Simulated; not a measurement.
**Run report: MnGa, single-point calculation**

- system: MnGa (2 atoms in the cell)
- method: DFT r2SCAN, scalar-relativistic, plane waves, PAW, spin-polarised

The structure derives from a Materials Project entry. Figures and captions count atoms from 1; the log counts them from 0 in places.

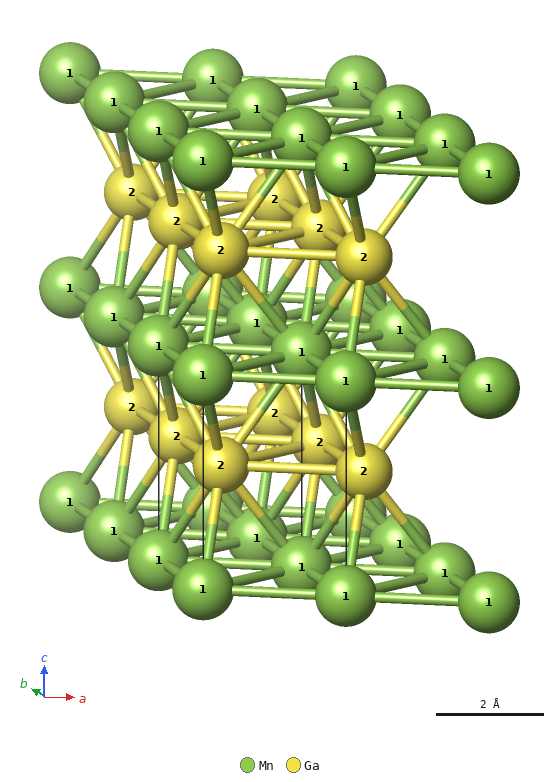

Figure 1. The input geometry (ball-and-stick view of the cell of the calculation, repeated 2 × 3 × 2, seen slightly off an axis; atoms are numbered from 1 in the order of the input). An atom can appear more than once, as a periodic image. Near neighbours in the periodic cell (some may lie outside the picture): Mn has 6 Ga at 2.60 Å and 6 Mn at 2.75 Å; Ga has 6 Ga at 2.75 Å and 6 Mn at 2.60 Å.

### Input file
```yaml
crystal:
  lattice:
    - [2.7474042958, 0.0, 0.0]
    - [-1.3737021479, 2.3793219146, 0.0]
    - [0.0, 0.0, 4.118838]
  atoms:
    - { symbol: Mn, position: [0.0, 0.0, 0.0], spin: 4.0 }
    - { symbol: Ga, position: [0.33333333, 0.66666667, 0.5] }
basis:
  ecutwfc: 500
kpoints:
  mp_grid: { grid: [6, 6, 4] }
hamiltonian:
  xc: r2scan
scf:
  occupations: { method: gaussian, width: 0.1 }
  lower_state_search: "off"
output:
  forces: true
  stress: true
  eigenvalues: true
  populations: true
magnetization:
  spin_polarized: true
```

Run as:
```bash
dft run input.yaml --threads 1 --pin off --max-ram 2560MiB --backend cpu --events-out ev --progress --plain --runs-dir out
```

### The program's output
```
Engine: dft, x86_64-unknown-linux-gnu
Pseudopotentials: kind: paw
Pseudopotential: Mn, paw, valence charge 15, recommended cutoff 500 eV (meta_gga), Mn.paw
Pseudopotential: Ga, paw, valence charge 13, recommended cutoff 500 eV (meta_gga), Ga.paw
Functional definition: r2SCAN
  parameter k0 = 0.174
  parameter k1 = 0.065
  parameter a1 = 4.9479
  exchange = r2scan_x(k0 = k0, k1 = k1, a1 = a1)
  correlation = r2scan_c
Crystal: 2 atoms, lattice volume = 26.925 Å³
Basis set: ecut = 500 eV, 651 PW (Γ), exchange–correlation on 96×96×128 points (64 copies of the dense FFT grid, shifted against one another)
Bands: 20, of which v1, the nominal top of the filled ones, is band 14 counted from 1 (13 counted from 0)
Symmetry: 12 space group operations
Space group: P-6m2 (ITA 187), of the structure as read, at distance tolerance 3.0e-5 Å
Magnetic group: BNS 187.209 (UNI 1439), of the structure as read, at distance tolerance 3.0e-5 Å
k-points: 21 of 144 (time reversal used)
Non-local potential: Mn, projectors of the file, l = 0: 3, l = 1: 2, l = 2: 3, l = 3: 1
Non-local potential: Ga, projectors of the file, l = 0: 2, l = 1: 2, l = 2: 3, l = 3: 1
PAW form: soft (Blöchl's): semilocal exchange-correlation on the pseudo side does not see the compensation charge
PAW frozen core: Mn, regenerated for the run's functional (the file was generated under x = pbe(κ = 0.804, μ = 0.2195149727645171), c = pbe(β = 0.06672455060314922))
PAW frozen core: Ga, regenerated for the run's functional (the file was generated under x = pbe(κ = 0.804, μ = 0.2195149727645171), c = pbe(β = 0.06672455060314922))
PAW one-centre angular grid: Mn, 590 points (default); XC on 160 Gauss nodes
PAW one-centre angular grid: Ga, 590 points (default); XC on 160 Gauss nodes
Initial density: superposition of atomic densities (chi_scale 0.1, normalization cell)
Starting moments: Σ|m| = 4 μB on 1 of 2 sites
Initial wavefunctions: pseudopotential atomic-orbital guess
Functional: x = r2scan, c = r2scan; τ floored in thin density (d = 2e-4 eV/Å³)
SCF iter   1: F=-7693.710223 eV  HF=-7694.339228 eV  |F-HF|=6.29e-1  |Δ(HF+E_count)|=         —  Δρ=3.99e-2 (↑2.31e-2 ↓3.99e-2)  dr2=1.10e0  dr2_τ=1.46e-2  dr2_m=1.32e-1  M=3.173 μB ∫|m|=3.567 μB  β_m=0.30  ethr=3.10e-3  ⟨swp⟩=4.6  Hψ=3603  notcnv=0
preconditioner: auto → none  [metal: Δε(μ)=0.028 eV  Ē_g=14.868 eV  σ=0.100 eV  W_gap=0.15  n_scr=8 (ndim 8)  ℏωp=32.0 eV  f_vac=0.000  D(μ)=1.64/eV (n_scr^D=22)  sad-step TF]
SCF iter   2: F=-7694.154116 eV  HF=-7694.355283 eV  |F-HF|=2.01e-1  |Δ(HF+E_count)|=   1.61e-2  Δρ=3.19e-2 (↑2.47e-2 ↓3.19e-2)  dr2=4.85e-1  dr2_τ=2.79e-3  dr2_m=1.45e-1  M=3.144 μB ∫|m|=3.586 μB  β_m=1.20  ethr=3.10e-3  ⟨swp⟩=2.0  Hψ=1536  notcnv=0  defer=54
Mixer restart at iter 2: flushing history
spin-set hold released at iteration 2 (the charge has settled, or the pull on large starting moments outlasts its swing): the magnetisation degrees of freedom join the quasi-Newton model from the next iteration; the mixer history was flushed
SCF iter   3: F=-7694.360722 eV  HF=-7694.359747 eV  |F-HF|=9.74e-4  |Δ(HF+E_count)|=   4.46e-3  Δρ=1.34e-2 (↑1.34e-2 ↓1.25e-2)  dr2=1.18e-1  dr2_τ=4.86e-4  dr2_m=6.69e-4  M=2.985 μB ∫|m|=3.555 μB  β_m=1.20  ethr=1.73e-3  ⟨swp⟩=2.6  Hψ=1395  notcnv=0  defer=54  κ⁻¹=1.0e0(r=1)
SCF iter   4: F=-7694.409832 eV  HF=-7694.376856 eV  |F-HF|=3.30e-2  |Δ(HF+E_count)|=   1.71e-2  Δρ=7.29e-3 (↑7.29e-3 ↓6.49e-3)  dr2=4.02e-2  dr2_τ=1.68e-4  dr2_m=9.09e-4  M=2.977 μB ∫|m|=3.563 μB  β_m=1.20  ethr=4.22e-4  ⟨swp⟩=2.4  Hψ=1705  notcnv=0  defer=53  κ⁻¹=1.0e-1(r=2)
SCF iter   5: F=-7694.426418 eV  HF=-7694.407178 eV  |F-HF|=1.92e-2  |Δ(HF+E_count)|=   3.03e-2  Δρ=4.38e-3 (↑4.38e-3 ↓4.21e-3)  dr2=7.09e-3  dr2_τ=3.79e-5  dr2_m=6.22e-4  M=2.977 μB ∫|m|=3.546 μB  β_m=1.20  ethr=1.44e-4  ⟨swp⟩=2.3  Hψ=1379  notcnv=0  defer=53  κ⁻¹=1.7e-2(r=3)
SCF iter   6: F=-7694.429001 eV  HF=-7694.420835 eV  |F-HF|=8.17e-3  |Δ(HF+E_count)|=   1.37e-2  Δρ=2.45e-3 (↑2.27e-3 ↓2.45e-3)  dr2=1.95e-3  dr2_τ=1.69e-5  dr2_m=1.32e-4  M=2.974 μB ∫|m|=3.529 μB  β_m=1.20  ethr=2.53e-5  ⟨swp⟩=2.3  Hψ=1606  notcnv=0  defer=53  κ⁻¹=9.1e-4(r=4)
SCF iter   7: F=-7694.430248 eV  HF=-7694.428707 eV  |F-HF|=1.54e-3  |Δ(HF+E_count)|=   7.87e-3  Δρ=9.03e-4 (↑7.29e-4 ↓9.03e-4)  dr2=1.65e-4  dr2_τ=4.38e-6  dr2_m=3.73e-5  M=2.963 μB ∫|m|=3.508 μB  β_m=1.20  ethr=6.96e-6  ⟨swp⟩=2.0  Hψ=1567  notcnv=0  defer=53  κ⁻¹=1.8e-4(r=5)
SCF iter   8: F=-7694.430461 eV  HF=-7694.429914 eV  |F-HF|=5.47e-4  |Δ(HF+E_count)|=   1.21e-3  Δρ=4.12e-4 (↑3.89e-4 ↓4.12e-4)  dr2=4.90e-5  dr2_τ=1.50e-7  dr2_m=9.11e-6  M=2.956 μB ∫|m|=3.500 μB  β_m=1.20  ethr=5.89e-7  ⟨swp⟩=2.0  Hψ=1542  notcnv=0  defer=53  κ⁻¹=1.8e-5(r=6)
SCF iter   9: F=-7694.430507 eV  HF=-7694.430303 eV  |F-HF|=2.04e-4  |Δ(HF+E_count)|=   3.89e-4  Δρ=2.25e-4 (↑2.25e-4 ↓2.22e-4)  dr2=1.16e-5  dr2_τ=1.01e-7  dr2_m=4.25e-6  M=2.953 μB ∫|m|=3.496 μB  β_m=1.20  ethr=1.75e-7  ⟨swp⟩=2.0  Hψ=1372  notcnv=0  defer=53  κ⁻¹=8.1e-6(r=7)
SCF iter  10: F=-7694.430543 eV  HF=-7694.430512 eV  |F-HF|=3.09e-5  |Δ(HF+E_count)|=   2.09e-4  Δρ=9.94e-5 (↑9.43e-5 ↓9.94e-5)  dr2=1.70e-6  dr2_τ=2.57e-8  dr2_m=1.07e-6  M=2.949 μB ∫|m|=3.491 μB  β_m=1.20  ethr=4.14e-8  ⟨swp⟩=2.2  Hψ=1398  notcnv=0  defer=53  κ⁻¹=8.9e-7(r=8)
SCF iter  11: F=-7694.430546 eV  HF=-7694.430527 eV  |F-HF|=1.94e-5  |Δ(HF+E_count)|=   1.45e-5  Δρ=6.80e-5 (↑6.71e-5 ↓6.80e-5)  dr2=8.98e-7  dr2_τ=1.45e-8  dr2_m=4.25e-7  M=2.948 μB ∫|m|=3.490 μB  β_m=1.20  ethr=6.06e-9  ⟨swp⟩=2.0  Hψ=1353  notcnv=0  defer=53  κ⁻¹=1.4e-6(r=8)
SCF iter  12: F=-7694.430550 eV  HF=-7694.430546 eV  |F-HF|=3.52e-6  |Δ(HF+E_count)|=   1.94e-5  Δρ=2.59e-5 (↑2.59e-5 ↓2.06e-5)  dr2=8.41e-8  dr2_τ=1.74e-9  dr2_m=6.33e-8  M=2.947 μB ∫|m|=3.489 μB  β_m=1.20  ethr=3.57e-10  ⟨swp⟩=6.7  Hψ=4308  notcnv=0  κ⁻¹=1.4e-6(r=8)
SCF iter  13: F=-7694.430550 eV  HF=-7694.430550 eV  |F-HF|=5.25e-7  |Δ(HF+E_count)|=   3.64e-6  Δρ=1.13e-5 (↑1.12e-5 ↓1.13e-5)  dr2=1.33e-8  dr2_τ=5.00e-10  dr2_m=1.79e-8  M=2.946 μB ∫|m|=3.488 μB  β_m=1.20  ethr=3.00e-10  ⟨swp⟩=6.0  Hψ=3748  notcnv=0  κ⁻¹=4.7e-6(r=8)
SCF iter  14: F=-7694.430550 eV  HF=-7694.430550 eV  |F-HF|=4.82e-8  |Δ(HF+E_count)|=   5.89e-7  Δρ=3.74e-6 (↑3.74e-6 ↓3.56e-6)  dr2=3.41e-9  dr2_τ=8.17e-11  dr2_m=9.85e-10  M=2.946 μB ∫|m|=3.488 μB  ethr=4.75e-11  ⟨swp⟩=5.5  Hψ=3387  notcnv=0
SCF 1 converged in 14 iterations: F = -7694.430550 eV  dr2 = 3.41e-9
  greatest PAW one-centre occupation: 1.003 electrons in one spin orbital (limit 2), on the Mn atom at site 0 (counted from 0), in its partial waves of l = 1
```

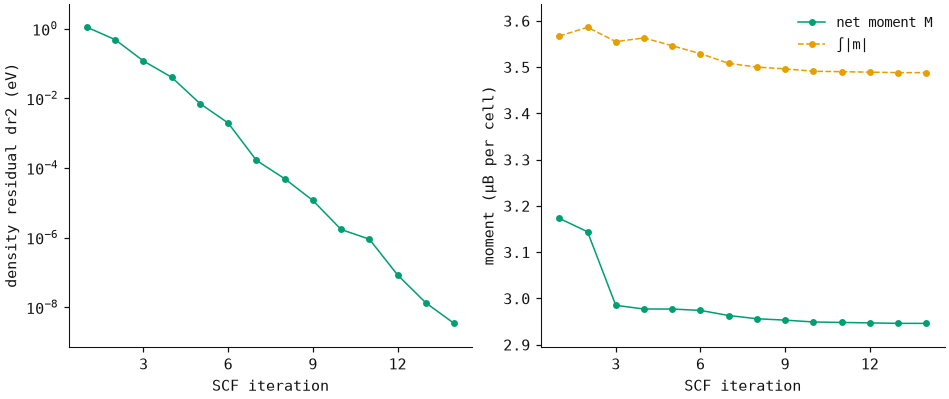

Figure 2. Convergence of the self-consistent field: density residual dr2 and magnetic moment against the SCF iteration. The residual falls at every step. The net moment goes from 3.2 to 2.9 μB per cell.

```
this state was not tested for a lower state beside it, because the mixer in use, unlike msr1, does not test its closes by its own steps (another_mixer; see scf.mixing.algorithm and scf.lower_state_search)
SCF converged after 14 iterations
Magnetization: 2.9461 μB (15.4730 up, 12.5270 down)
Absolute magnetization: 3.4758 μB (∫|ρ↑−ρ↓|, with the PAW one-centre terms)
Spin contamination: 0.2005 ħ² per cell (⟨S²⟩ above its minimum at these occupations)
Per-site moments (μB) at R_I (Å): [(3.1428859002535106, 1.0722844792801633), (-0.13736741903499677, 1.0722844792801633)]
Free energy (F): -7694.430550 eV
Harris-Foulkes:  -7694.430550 eV  (|F-HF|=4.82e-8)
Internal energy: -7694.423732 eV  (E = F + TS)
E sigma→0 (E₀):  -7694.427141 eV
Entropy (-TS):   -0.006818 eV (-3.409 meV/atom)
Fermi energy:    15.146392 eV
--- Per-component energies (eV) ---
  E_band       = -220.657423
  E_kinetic    = 421.974799
  E_local      = -3371.044700  (includes V_loc(G=0)·N_el)
  E_nonlocal   = 672.195877
  E_hartree    = 1502.460849
  E_xc         = -173.416477
  E_vxc        = -223.163282  (∫ρ·V_xc dr)
  E_paw        = -3314.711146  (= ΣΔE_a)
  E_vpaw       = -739.968300  (= ΣTr[D̂ρ^β])
  E_aug_tail   = -0.000052  (compensation charges beyond the density's cutoff)
  E_vtau       = 14.424821  (kinetic-family band-sum trace: ∫τ·v_τ [+ j·A + Jᵃ·Aᵃ] dr)
  E_ewald      = -3430.946769
  E_core_change = -0.936113  (= ΣΔE_core)
  E_smearing   = -0.006818  (= −TS)
  E_closure    = -0.000000  (closes the sum)
  Σ components = -7694.430550   (vs F -7694.430550, Δ=0.00e0)
--- Forces (eV/Å), atoms counted from 1 ---
  atom   1  Mn     0.00000000     0.00000000     0.00000000
  atom   2  Ga    -0.00000000    -0.00000000    -0.00000000
  max |Σ_I F_I| component: 1.85e-17 eV/Å
--- Stress (GPa, compression-positive) ---
        7.091151       0.000000       0.000000
        0.000000       7.091151       0.000000
        0.000000       0.000000       7.622353
  P = ⅓ Tr σ = 7.2682 GPa (72.682 kbar)
--- Band table (eV; the first three rows and the last of 42) ---
  k-point 0 ↑: bands = ["-68.8118", "-36.3686", "-36.1526", "-36.1526", "-0.2221", "-0.1700", "-0.1700", "0.1143", "0.1143", "3.3168", "11.0083", "12.7489", "12.8254", "12.8254", "13.5744", "13.5744", "18.0815", "29.8387", "29.8387", "32.3817"]
  k-point 1 ↑: bands = ["-68.8117", "-36.3695", "-36.1526", "-36.1526", "-0.2129", "-0.1720", "-0.1720", "0.1140", "0.1140", "3.8359", "9.5107", "12.2073", "12.8465", "12.8465", "13.5507", "13.5507", "21.2125", "30.0279", "30.0279", "32.5312"]
  k-point 2 ↑: bands = ["-68.8117", "-36.3705", "-36.1526", "-36.1526", "-0.2039", "-0.1740", "-0.1740", "0.1137", "0.1137", "4.6462", "7.8442", "12.1051", "12.8688", "12.8688", "13.5260", "13.5260", "26.2503", "27.6737", "30.1816", "30.1816"]
  k-point 20 ↓: bands = ["-64.2996", "-31.9559", "-31.8065", "-31.8045", "-0.1292", "-0.1180", "-0.1163", "-0.0931", "0.0568", "11.8648", "12.5774", "13.5424", "13.8716", "14.9555", "16.7664", "19.3265", "19.7611", "20.5856", "21.7266", "22.7396"]
--- Löwdin populations: 2 sites ---
  site symbol       q [e]    m [muB]
     0     Mn     14.3143     3.3105
     1     Ga     13.5377    -0.3248
  spilling = 0.005283 (of n_electrons = 28.000000)
```

### File populations.tsv
```
# site	symbol	l	j	q_up	q_dn
# orbitals = lowdin
# n_electrons = 28.000000
# spilling = 0.005283
0	Mn	0_3S	-	0.997791	0.998139
0	Mn	0_4S	-	0.237211	0.255373
0	Mn	1_3P	-	2.996210	2.996614
0	Mn	2_3D	-	4.581228	1.251777
1	Ga	0_4S	-	0.541339	0.622251
1	Ga	1_4P	-	1.073413	1.320802
1	Ga	2_3D	-	4.991694	4.988239
```

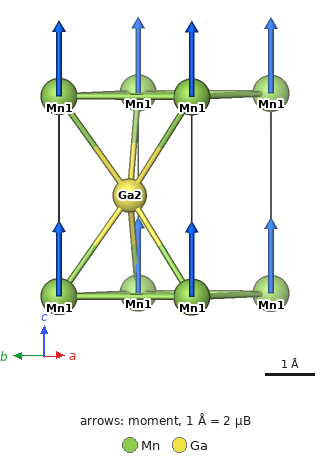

Figure 3. Magnetic moments of the sites as blue arrows (ball-and-stick view of the cell of the calculation, seen at an oblique angle; atoms are numbered from 1 in the order of the input); small moments hardly show. The run is collinear, so the axis drawn is arbitrary. Site moments: Mn1 (3.14 μB); Ga2 (−0.14 μB). They are counted near the atoms and needn't add up to the moment of the cell.

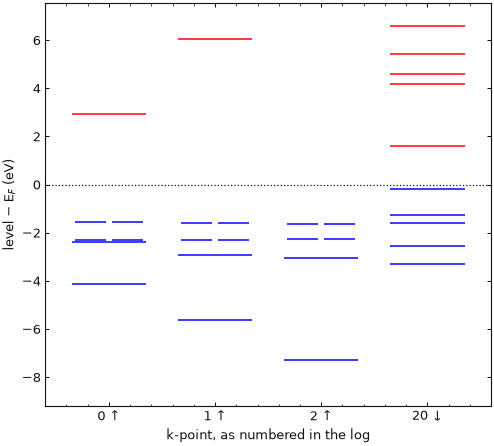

Figure 4. Kohn–Sham levels near the Fermi level (dotted) at the few k-points that the log prints; levels within 0.02 eV of each other stand side by side. The system is metallic on the full mesh.

### Key numbers

- outcome: converged
- space group (tolerance 0.01 Å): P-6m2 (187)
- electrons treated: 28
- free energy: −7694.4306 eV
- Fermi energy: 15.146 eV
- gap on the k-point mesh: none (metallic)
- net moment of the cell: 2.95 μB
- integrated absolute moment: 3.48 μB
- pressure: 7.27 GPa
- largest force (length of the vector): under 0.001 eV/Å
- hardware: 1 thread of Intel Xeon @ 2.50GHz (Skylake/Cascade Lake), 189 GiB of memory available, shared host
- wall time: 24 s
- peak memory: 0.42 GiB

### Remarks

The electronic state found may not be the lowest one. Warnings of the run: the state was not tested for a lower one. The cell is under a pressure of 7.3 GPa at this level, so it is not at its equilibrium volume.
